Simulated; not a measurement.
# CdAg: crystal structure

CdAg in the orthorhombic space group Pmma; a = 4.785 Å, b = 3.076 Å and c = 4.913 Å. This is the relaxed structure, by PBEsol.

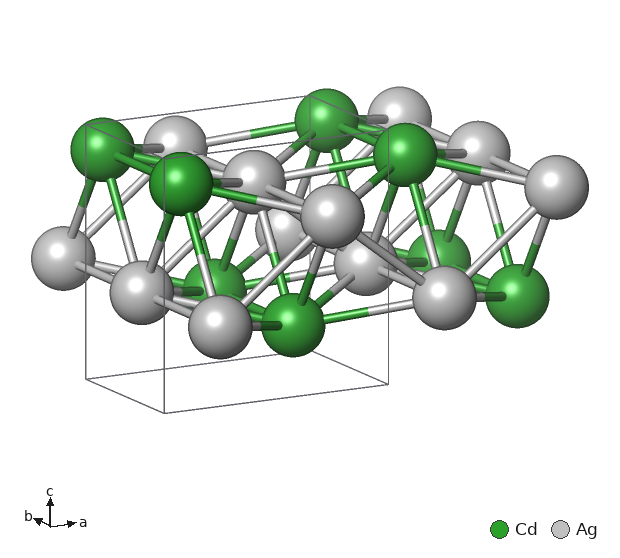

The frame is the conventional cell.

Each Cd has eight Ag and four Cd neighbours, eight at 2.87–2.92 Å and four at 3.06–3.08 Å, at the corners of a distorted anticuboctahedron. Around each Ag lie eight Cd and four Ag, at the corners of a distorted anticuboctahedron, eight at 2.87–2.92 Å and four at 3.03–3.08 Å.

The conventional cell holds 2 formula units in 72.3 Å³, which makes a density of 10.12 g/cm³.

The run (cell relaxation, PBEsol, CdAg, 4 atoms, k-mesh 12×10×10, cutoff 420 eV) took 1.7 min on 4 threads of Intel Xeon Platinum 8488C (Sapphire Rapids), shared host.
